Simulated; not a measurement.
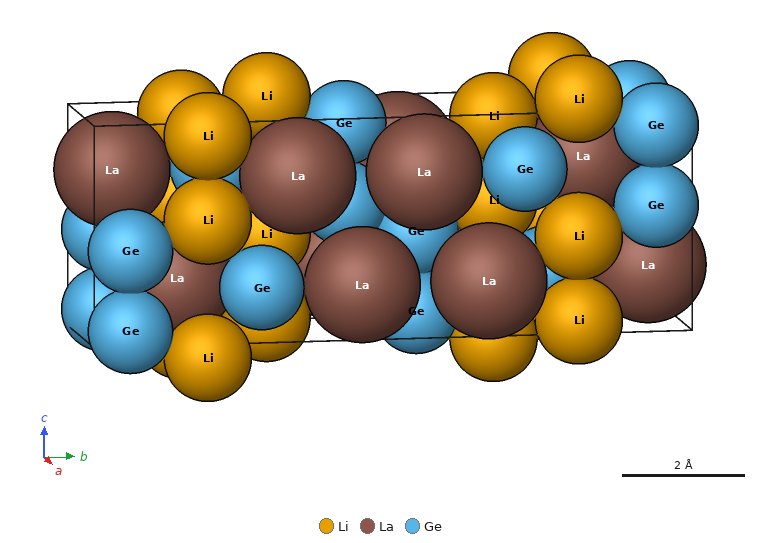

The input geometry (spheres-only view of the cell 2 times as large as that of the calculation, set on its symmetry axes, seen slightly off an axis).

Run report: Li2La2Ge3, field-gradient calculation

- system: Li2La2Ge3 (Cmcm, 14 atoms in the cell)
- method: DFT, PBE, plane waves, PAW, no spin polarisation

The structure derives from an entry of the Crystallography Open Database. Some settings of this run were made unusual or wrong on purpose.

### Input
```yaml
crystal:
  lattice:
    - [1.19887695, -5.02744609, 0.0]
    - [1.19887695, 5.02744609, 0.0]
    - [0.0, 0.0, 3.70847242]
  atoms:
    - { symbol: Li, position: [0.8102, 0.1898, 0.56] }
    - { symbol: Li, position: [0.1898, 0.8102, 0.06] }
    - { symbol: Li, position: [0.1898, 0.8102, 0.44] }
    - { symbol: Li, position: [0.8102, 0.1898, 0.94] }
    - { symbol: La, position: [0.55181, 0.44819, 0.25] }
    - { symbol: La, position: [0.44819, 0.55181, 0.75] }
    - { symbol: La, position: [0.34017, 0.65983, 0.25] }
    - { symbol: La, position: [0.65983, 0.34017, 0.75] }
    - { symbol: Ge, position: [0.93949, 0.06051, 0.06994] }
    - { symbol: Ge, position: [0.06051, 0.93949, 0.56994] }
    - { symbol: Ge, position: [0.06051, 0.93949, 0.93006] }
    - { symbol: Ge, position: [0.93949, 0.06051, 0.43006] }
    - { symbol: Ge, position: [0.71986, 0.28014, 0.25] }
    - { symbol: Ge, position: [0.28014, 0.71986, 0.75] }
kpoints:
  mp_grid: { grid: [8, 8, 5] }
scf:
  occupations: { method: fermi_dirac, width: 0.05 }
  max_iter: 60
hamiltonian:
  xc: pbe
  pseudopotentials: { kind: paw }
output:
  forces: true
  stress: true
  populations: true
  efg:
    quadrupole_moments_barn: { Li: -0.0401, La: 0.206, Ge: -0.196 }
    contact_densities: true
```

Command:
```bash
dft run input.yaml --threads 1 --pin off --max-ram 3072MiB --backend cpu --events-out ev --progress --plain --runs-dir out
```

### Log
```
basis.fft_grid_basis auto: the FFT boxes are laid along the combinations [[1, 1, 0], [0, 1, 0], [0, 0, 1]] of the cell's own vectors, 2.398, 5.168 and 3.708 Å long. The dense box has 18×36×25 points. Along the cell's own vectors, as sized, it would have 36×36×25, 2.00 times as many. Of the 8 symmetry operations that the crystal satisfies within crystal.symmetry.tolerance (time reversal apart; of a slab, those that keep its plane) the dense box along the cell's own vectors carries 8, and the one as laid loses 4 of those. basis.fft_grid_basis: typed keeps the cell's own vectors: state it where this run's energies or levels are differenced outside the engine with another run's, or held beside a run that keeps those vectors.
La: projections on atomic orbitals take those of the free atom [Kr 4d10] 4f0 5s2 5p6 5d1 6s2, of charge +0.00 (hamiltonian.pseudopotentials.projection_atoms); the dataset's partial waves leave at most 1.9e-5 of an orbital's norm unspanned inside its sphere
La: output.efg is read without spin–orbit coupling, which moves field gradients at and beside such atoms by some per cent and up to a factor of two; PAW files take it under magnetization.noncollinear and magnetization.spin_orbit
Engine: dft, aarch64-unknown-linux-gnu
Pseudopotentials: kind: paw
Pseudopotential: Li, paw, valence charge 3, recommended cutoff 420 eV (normal), Li.paw
Pseudopotential: La, paw, valence charge 11, recommended cutoff 420 eV (normal), La.paw
Pseudopotential: Ge, paw, valence charge 14, recommended cutoff 420 eV (normal), Ge.paw
Functional definition: PBE
  parameter kappa = 0.804
  parameter beta = 0.06672455060314922
  exchange = pbe_x(kappa = kappa, mu = beta*pi^2/3)
  correlation = pbe_c(beta = beta)
Crystal: 14 atoms, lattice volume = 44.704 Å³
Basis set: ecut = 420 eV, 857 PW (Γ), FFT grids on a1+a2, a2, a3, exchange–correlation on 36×72×50 points (8 copies of the dense FFT grid, shifted against one another)
Bands: 84, of which v1, the nominal top of the filled ones, is band 70 counted from 1 (69 counted from 0)
Symmetry: 8 space group operations
Space group: Cmcm (ITA 63), of the structure as read, at distance tolerance 3.5e-5 Å
k-points: 63 of 320
Non-local potential: Li, projectors of the file, l = 0: 3, l = 1: 2, l = 2: 1
Non-local potential: La, projectors of the file, l = 0: 3, l = 1: 2, l = 2: 2, l = 3: 3
Non-local potential: Ge, projectors of the file, l = 0: 2, l = 1: 2, l = 2: 3, l = 3: 1
PAW form: soft (Blöchl's): semilocal exchange-correlation on the pseudo side does not see the compensation charge
PAW one-centre angular grid: Li, 110 points (default); XC on 64 Gauss nodes
PAW one-centre angular grid: La, 590 points (default); XC on 64 Gauss nodes
PAW one-centre angular grid: Ge, 590 points (default); XC on 64 Gauss nodes
Initial density: superposition of atomic densities (neutral atoms: chi_scale 0, normalization atom), corrected by the library's trained network
Initial wavefunctions: pseudopotential atomic-orbital guess
Functional: x = pbe(κ = 0.804, μ = 0.2195149727645171), c = pbe(β = 0.06672455060314922)
SCF iter   1: F=—  HF=-52384.910297 eV  |F-HF|=—  |Δ(HF+E_count)|=         —  Δρ=4.95e0  dr2=1.01e4  ethr=1.77e-3  ⟨swp⟩=49.4  Hψ=104116  notcnv=0  defer=182
preconditioner: auto → LDOS  [metal: Δε(μ)=0.025 eV  Ē_g=26.702 eV  σ=0.050 eV  W_gap=0.12  n_scr=30 (ndim 8)  ℏωp=65.7 eV  f_vac=0.043  D(μ)=3.04/eV (n_scr^D=32)  β→1.0]
SCF iter   2: F=—  HF=-54840.852798 eV  |F-HF|=—  |Δ(HF+E_count)|=    2.46e3  Δρ=5.29e0  dr2=1.06e4  ethr=1.77e-3  ⟨swp⟩=44.8  Hψ=156905  notcnv=131  defer=798
SCF iter   3: F=—  HF=-51351.490292 eV  |F-HF|=—  |Δ(HF+E_count)|=    3.49e3  Δρ=1.88e0  dr2=1.10e3  ethr=1.77e-3  ⟨swp⟩=33.0  Hψ=108490  notcnv=0  defer=636
SCF iter   4: F=—  HF=-50869.678813 eV  |F-HF|=—  |Δ(HF+E_count)|=    4.82e2  Δρ=9.56e-1  dr2=2.17e2  ethr=1.77e-3  ⟨swp⟩=26.2  Hψ=64451  notcnv=1  defer=728
SCF iter   5: F=—  HF=-50820.654965 eV  |F-HF|=—  |Δ(HF+E_count)|=    4.90e1  Δρ=2.85e-1  dr2=3.03e1  ethr=1.77e-3  ⟨swp⟩=20.2  Hψ=50356  notcnv=0  defer=750
SCF iter   6: F=—  HF=-50817.720375 eV  |F-HF|=—  |Δ(HF+E_count)|=    2.93e0  Δρ=1.91e-1  dr2=1.39e1  ethr=1.77e-3  ⟨swp⟩=15.6  Hψ=30817  notcnv=0  defer=759
SCF iter   7: F=—  HF=-50813.892287 eV  |F-HF|=—  |Δ(HF+E_count)|=    3.83e0  Δρ=6.47e-2  dr2=1.58e0  ethr=1.77e-3  ⟨swp⟩=15.4  Hψ=31732  notcnv=0  defer=680
SCF iter   8: F=—  HF=-50813.687704 eV  |F-HF|=—  |Δ(HF+E_count)|=   2.05e-1  Δρ=2.33e-2  dr2=2.39e-1  ethr=1.13e-3  ⟨swp⟩=16.1  Hψ=24035  notcnv=0  defer=662
SCF iter   9: F=—  HF=-50813.664346 eV  |F-HF|=—  |Δ(HF+E_count)|=   2.34e-2  Δρ=1.81e-2  dr2=1.19e-1  ethr=1.71e-4  ⟨swp⟩=14.2  Hψ=23874  notcnv=0  defer=639
SCF iter  10: F=—  HF=-50813.637941 eV  |F-HF|=—  |Δ(HF+E_count)|=   2.64e-2  Δρ=4.05e-3  dr2=6.27e-3  ethr=8.53e-5  ⟨swp⟩=13.6  Hψ=23865  notcnv=0  defer=631
SCF iter  11: F=—  HF=-50813.640035 eV  |F-HF|=—  |Δ(HF+E_count)|=   2.09e-3  Δρ=1.32e-3  dr2=8.62e-4  ethr=4.48e-6  ⟨swp⟩=15.1  Hψ=37214  notcnv=0  defer=415
SCF iter  12: F=—  HF=-50813.640034 eV  |F-HF|=—  |Δ(HF+E_count)|=   1.64e-6  Δρ=3.11e-4  dr2=3.30e-5  ethr=6.16e-7  ⟨swp⟩=13.5  Hψ=31837  notcnv=0  defer=382
SCF iter  13: F=—  HF=-50813.640057 eV  |F-HF|=—  |Δ(HF+E_count)|=   2.30e-5  Δρ=7.65e-5  dr2=2.22e-6  ethr=2.35e-8  ⟨swp⟩=19.3  Hψ=51266  notcnv=1  defer=355
SCF iter  14: F=—  HF=-50813.640063 eV  |F-HF|=—  |Δ(HF+E_count)|=   6.59e-6  Δρ=2.02e-5  dr2=2.17e-7  ethr=1.58e-9  ⟨swp⟩=19.6  Hψ=44166  notcnv=0  defer=341
SCF iter  15: F=-50813.640064 eV  HF=-50813.640064 eV  |F-HF|=2.55e-8  |Δ(HF+E_count)|=   4.50e-7  Δρ=5.85e-6  dr2=1.84e-8  ethr=7.14e-11  ⟨swp⟩=96.0  Hψ=182278  notcnv=0
SCF 1 converged in 15 iterations: F = -50813.640064 eV  dr2 = 1.84e-8
  greatest PAW one-centre occupation: 1.245 electrons in one spin orbital (limit 2), on the Li atom at site 2 (counted from 0), in its partial waves of l = 0
```

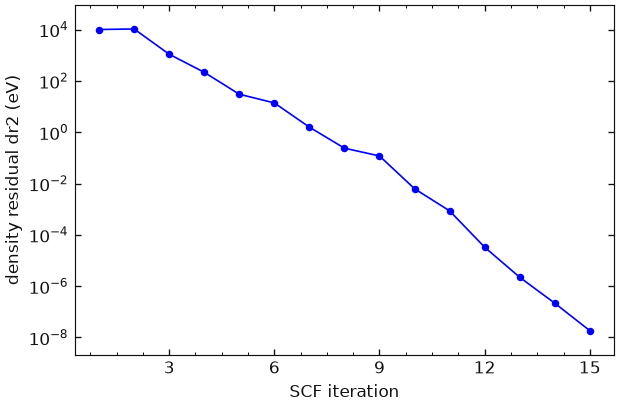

Convergence of the self-consistent field: density residual dr2 against the SCF iteration. The residual falls almost steadily, with no more than small rises.

```
SCF converged after 15 iterations
Free energy (F): -50813.640064 eV
Harris-Foulkes:  -50813.640064 eV  (|F-HF|=2.55e-8)
Internal energy: -50813.610257 eV  (E = F + TS)
E sigma→0 (E₀):  -50813.625160 eV
Entropy (-TS):   -0.029807 eV (-2.129 meV/atom)
Fermi energy:    71.518106 eV
--- Per-component energies (eV) ---
  E_band       = 5989.994260
  E_kinetic    = 2767.893923
  E_local      = -4116.272317  (includes V_loc(G=0)·N_el)
  E_nonlocal   = 3469.985771
  E_hartree    = 3897.931481
  E_xc         = -1362.493481
  E_vxc        = -1430.465785  (∫ρ·V_xc dr)
  E_paw        = -34172.367680  (= ΣΔE_a)
  E_vpaw       = -2497.007514  (= ΣTr[D̂ρ^β])
  E_aug_tail   = 0.002330  (compensation charges beyond the density's cutoff)
  E_ewald      = -21298.290284
  E_smearing   = -0.029807  (= −TS)
  E_closure    = 0.000000  (closes the sum)
  Σ components = -50813.640064   (vs F -50813.640064, Δ=0.00e0)
--- Forces (eV/Å), atoms counted from 1 ---
  atom   1  Li     0.00000000    -0.78186812     3.00507461
  atom   2  Li     0.00000000     0.78186812     3.00507461
  atom   3  Li     0.00000000     0.78186812    -3.00507461
  atom   4  Li     0.00000000    -0.78186812    -3.00507461
  atom   5  La     0.00000000   -27.36892963    -0.00000000
  atom   6  La     0.00000000    27.36892963     0.00000000
  atom   7  La     0.00000000    32.87368741     0.00000000
  atom   8  La     0.00000000   -32.87368741    -0.00000000
  atom   9  Ge     0.00000000    68.36038498   -43.58367450
  atom  10  Ge     0.00000000   -68.36038498   -43.58367450
  atom  11  Ge     0.00000000   -68.36038498    43.58367450
  atom  12  Ge     0.00000000    68.36038498    43.58367450
  atom  13  Ge     0.00000000    10.38572628     0.00000000
  atom  14  Ge     0.00000000   -10.38572628    -0.00000000
  max |Σ_I F_I| component: 1.42e-14 eV/Å
--- Stress (GPa, compression-positive) ---
     5322.948516      -0.000000       0.000000
       -0.000000    5172.082029       0.000000
        0.000000       0.000000    4996.067221
  P = ⅓ Tr σ = 5163.6993 GPa (51636.993 kbar)
--- PAW observables at the nuclei: V_zz in 10²¹ V/m², potentials from the cell's mean, atoms counted from 1 ---
  atom   1  Li V_zz =    +1.189503   η = 0.8307   by run symmetry: allowed   C_q = -1.1534 MHz
            electrostatic potential = -237.736742 V   contact ρ = none
  atom   2  Li V_zz =    +1.189503   η = 0.8307   by run symmetry: allowed   C_q = -1.1534 MHz
            electrostatic potential = -237.736742 V   contact ρ = none
  atom   3  Li V_zz =    +1.189503   η = 0.8307   by run symmetry: allowed   C_q = -1.1534 MHz
            electrostatic potential = -237.736742 V   contact ρ = none
  atom   4  Li V_zz =    +1.189503   η = 0.8307   by run symmetry: allowed   C_q = -1.1534 MHz
            electrostatic potential = -237.736742 V   contact ρ = none
  atom   5  La V_zz =   +20.304840   η = 0.3758   by run symmetry: allowed   C_q = +101.1396 MHz
            electrostatic potential = -9966.764074 V   contact ρ = 2246774.307012 e/Å³
  atom   6  La V_zz =   +20.304840   η = 0.3758   by run symmetry: allowed   C_q = +101.1396 MHz
            electrostatic potential = -9966.764074 V   contact ρ = 2246774.307012 e/Å³
  atom   7  La V_zz =   +12.221525   η = 0.3128   by run symmetry: allowed   C_q = +60.8761 MHz
            electrostatic potential = -9965.738623 V   contact ρ = 2246761.025343 e/Å³
  atom   8  La V_zz =   +12.221525   η = 0.3128   by run symmetry: allowed   C_q = +60.8761 MHz
            electrostatic potential = -9965.738623 V   contact ρ = 2246761.025343 e/Å³
  atom   9  Ge V_zz =   -24.372085   η = 0.2149   by run symmetry: allowed   C_q = +115.5056 MHz
            electrostatic potential = -4393.481929 V   contact ρ = 210323.649147 e/Å³
  atom  10  Ge V_zz =   -24.372085   η = 0.2149   by run symmetry: allowed   C_q = +115.5056 MHz
            electrostatic potential = -4393.481929 V   contact ρ = 210323.649147 e/Å³
  atom  11  Ge V_zz =   -24.372085   η = 0.2149   by run symmetry: allowed   C_q = +115.5056 MHz
            electrostatic potential = -4393.481929 V   contact ρ = 210323.649147 e/Å³
  atom  12  Ge V_zz =   -24.372085   η = 0.2149   by run symmetry: allowed   C_q = +115.5056 MHz
            electrostatic potential = -4393.481929 V   contact ρ = 210323.649147 e/Å³
  atom  13  Ge V_zz =    -1.431535   η = 0.8152   by run symmetry: allowed   C_q = +6.7844 MHz
            electrostatic potential = -4395.010710 V   contact ρ = 210307.839311 e/Å³
  atom  14  Ge V_zz =    -1.431535   η = 0.8152   by run symmetry: allowed   C_q = +6.7844 MHz
            electrostatic potential = -4395.010710 V   contact ρ = 210307.839311 e/Å³
--- Band table (eV; the first three rows and the last of 63) ---
  k-point 0: bands = ["7.2679", "9.2785", "10.2999", "11.3868", "20.3810", "22.9513", "25.5687", "26.1529", "26.1604", "26.8377", "27.6149", "28.1945", "28.5656", "28.7404", "29.0768", "29.6249", "29.7218", "30.6001", "30.7389", "31.7025", "31.7250", "32.5858", "32.7021", "33.6890", "34.0215", "34.1080", "34.9440", "35.0843", "35.8109", "36.1001", "36.1675", "36.3106", "36.6636", "36.6827", "36.7760", "36.8776", "37.7863", "38.1917", "39.5988", "42.8732", "44.6379", "44.7286", "45.3485", "45.7559", "48.5202", "49.9095", "54.8958", "57.5724", "58.2704", "59.0643", "59.1166", "59.3675", "59.5963", "61.3206", "61.3648", "61.9139", "62.1369", "64.0251", "64.0660", "64.1155", "64.7696", "64.9630", "66.3647", "66.5483", "67.5891", "67.9210", "69.1000", "69.3392", "69.5094", "70.0215", "70.2373", "73.1582", "73.6275", "73.6810", "73.9004", "74.7362", "74.9748", "75.6378", "75.7615", "75.9825", "76.3566", "77.5928", "77.6974", "77.7276"]
  k-point 1: bands = ["7.4525", "9.0953", "10.3634", "11.2598", "20.8023", "23.2424", "25.5609", "25.5882", "26.3244", "27.0286", "27.7988", "28.0681", "28.3135", "28.6450", "28.8003", "29.4066", "29.4296", "30.6793", "31.0447", "31.8212", "31.9779", "32.5174", "32.5824", "33.5168", "33.8088", "33.9239", "34.6757", "34.6988", "35.8255", "35.8788", "36.1379", "36.3934", "36.4461", "36.5106", "36.9248", "37.4925", "37.6402", "37.9236", "41.6794", "41.6911", "43.5890", "45.7043", "46.6284", "47.1077", "49.4437", "50.4580", "53.9136", "56.2212", "56.3796", "57.0909", "57.9290", "58.5305", "60.7787", "61.3303", "62.2414", "62.4563", "62.7835", "63.6748", "63.9022", "64.4696", "65.3519", "65.6485", "66.4802", "66.7497", "67.3724", "68.2457", "68.6544", "68.8291", "70.4911", "70.7363", "71.3518", "72.4260", "72.9321", "73.3679", "74.0567", "74.3771", "74.7289", "75.1185", "75.4650", "75.5294", "76.5696", "77.5413", "77.6544", "77.7838"]
  k-point 2: bands = ["7.9476", "8.5812", "10.5971", "10.9459", "21.9796", "23.4348", "24.6199", "25.2494", "26.7627", "27.2246", "27.8192", "27.8434", "28.1239", "28.4506", "28.7724", "28.9057", "29.5840", "30.3771", "31.2076", "32.2210", "32.4367", "32.5169", "32.8160", "33.1137", "33.2156", "33.3838", "34.0304", "34.1336", "35.9147", "36.0445", "36.0639", "36.4742", "36.7114", "36.8902", "37.0216", "37.2933", "37.5119", "37.5603", "41.3058", "41.9756", "45.9380", "46.9999", "48.8978", "48.9532", "49.4049", "51.3018", "53.3039", "53.3246", "53.4627", "54.7846", "57.8527", "57.8649", "59.9194", "60.7005", "60.9555", "61.6558", "63.6736", "64.1276", "65.2294", "65.4865", "66.4372", "66.6210", "67.2987", "67.6525", "67.7111", "68.6168", "68.8576", "69.6347", "69.7993", "70.9224", "71.6388", "71.7106", "71.8488", "72.1308", "74.2776", "74.5458", "74.7563", "75.0123", "75.0752", "75.7788", "76.4506", "76.7552", "76.8914", "77.2976"]
  k-point 62: bands = ["7.9840", "8.5904", "10.5694", "10.9231", "21.8969", "23.4356", "24.6079", "25.0601", "26.7631", "27.2339", "27.8409", "27.8436", "28.1222", "28.4827", "28.7732", "29.0351", "29.6945", "30.4145", "31.7971", "32.3587", "32.4997", "32.5305", "32.7320", "33.0689", "33.1556", "33.2489", "33.4042", "33.8473", "35.9343", "36.0011", "36.0248", "36.0802", "36.8883", "37.2109", "37.2792", "37.4070", "37.7502", "38.1612", "41.7459", "42.1366", "45.8942", "46.0112", "46.4684", "47.7506", "49.1578", "50.9478", "52.9865", "54.2923", "56.0995", "56.2666", "58.7267", "59.2937", "60.3708", "60.3849", "60.7472", "61.2437", "62.0992", "63.7939", "64.1352", "65.3188", "67.2481", "67.2946", "67.4083", "68.5732", "68.6104", "68.6902", "69.7213", "69.8545", "69.9622", "70.3047", "70.5060", "70.5750", "71.1366", "72.7914", "72.9255", "73.4113", "73.8875", "74.3646", "74.6293", "75.2725", "76.7142", "76.9540", "77.5797", "77.6019"]
--- Löwdin populations: 14 sites ---
  site symbol       q [e]
     0     Li      1.8758
     1     Li      1.8758
     2     Li      1.8758
     3     Li      1.8758
     4     La     14.4864
     5     La     14.4864
     6     La     14.8624
     7     La     14.8624
     8     Ge     11.6683
     9     Ge     11.6683
    10     Ge     11.6683
    11     Ge     11.6683
    12     Ge     12.4789
    13     Ge     12.4789
  spilling = 0.015488 (of n_electrons = 140.000000)
```

### File populations.tsv
```
# site	symbol	l	j	q
# orbitals = lowdin
# n_electrons = 140.000000
# spilling = 0.015488
# projection_atom_La: [Kr 4d10] 4f0 5s2 5p6 5d1 6s2
0	Li	0_1S	-	1.560575
0	Li	0_2S	-	0.315183
1	Li	0_1S	-	1.560575
1	Li	0_2S	-	0.315183
2	Li	0_1S	-	1.560575
2	Li	0_2S	-	0.315183
3	Li	0_1S	-	1.560575
3	Li	0_2S	-	0.315183
4	La	0_5S	-	0.955127
4	La	0_6S	-	0.364280
4	La	1_5P	-	3.774207
4	La	2_5D	-	4.859378
4	La	3_4F	-	4.533409
5	La	0_5S	-	0.955127
5	La	0_6S	-	0.364280
5	La	1_5P	-	3.774207
5	La	2_5D	-	4.859378
5	La	3_4F	-	4.533409
6	La	0_5S	-	1.001637
6	La	0_6S	-	0.353959
6	La	1_5P	-	4.131143
6	La	2_5D	-	5.217686
6	La	3_4F	-	4.157956
7	La	0_5S	-	1.001637
7	La	0_6S	-	0.353959
7	La	1_5P	-	4.131143
7	La	2_5D	-	5.217686
7	La	3_4F	-	4.157956
8	Ge	0_4S	-	0.399512
8	Ge	1_4P	-	1.611034
8	Ge	2_3D	-	9.657766
9	Ge	0_4S	-	0.399512
9	Ge	1_4P	-	1.611034
9	Ge	2_3D	-	9.657766
10	Ge	0_4S	-	0.399512
10	Ge	1_4P	-	1.611034
10	Ge	2_3D	-	9.657766
11	Ge	0_4S	-	0.399512
11	Ge	1_4P	-	1.611034
11	Ge	2_3D	-	9.657766
12	Ge	0_4S	-	0.529830
12	Ge	1_4P	-	2.208297
12	Ge	2_3D	-	9.740785
13	Ge	0_4S	-	0.529830
13	Ge	1_4P	-	2.208297
13	Ge	2_3D	-	9.740785
```

### What the run reported

- outcome: converged
- space group (tolerance 0.01 Å): Cmcm (63)
- electrons treated: 140
- free energy: −50813.6401 eV
- Fermi energy: 71.518 eV
- pressure: 5163.70 GPa
- field gradient V_zz (10²¹ V/m²): Li 1.19, Li 1.19, Li 1.19, Li 1.19, La 20.30, La 20.30, La 12.22, La 12.22 (the first 8 of 14 sites)
- largest force (length of the vector): 81.072 eV/Å
- hardware: 1 thread of Arm Neoverse V2, 24 GiB of memory available, shared host
- wall time: 2.9 min
- peak memory: 0.59 GiB

### What went wrong

The input was spoiled on purpose: a lattice far too small (`crystal.lattice`). The atoms are squeezed together and the pressure is enormous. The program still converged, but the numbers can't be taken as results for the intended system. The program warns: the field gradients leave out spin–orbit coupling.
